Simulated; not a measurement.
# Thermal expansion of GaP

GaP, cubic, space group F4̄3m (No. 216); a = 5.506 Å. Computed with PBE phonons from the program in the quasi-harmonic approximation.

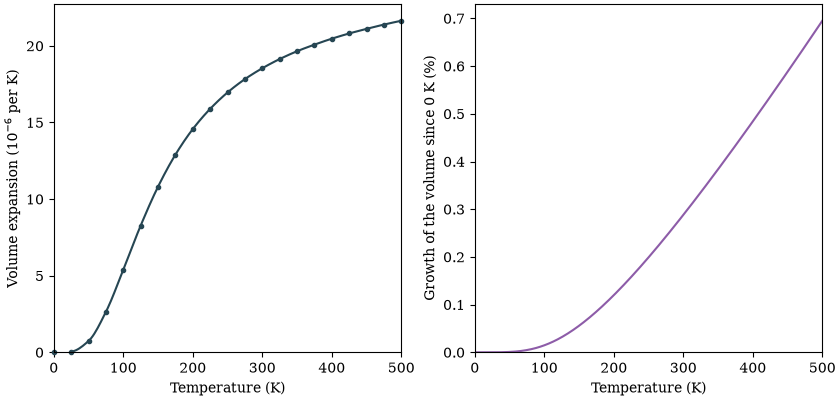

At 300 K the volume grows by 18.5 × 10⁻⁶ per kelvin, which is 6.2 × 10⁻⁶ for a length. From 0 to 500 K the volume grows by 0.70 % in all. These are quasi-harmonic values: phonons at several volumes, no other anharmonic effects.

Run time: 1.8 min on 2 threads of Intel Xeon 6975P-C (Granite Rapids), shared host (DFPT phonons, PBE, GaP, 2 atoms, k-mesh 8×8×8, cutoff 420 eV, q-mesh 4×4×4).
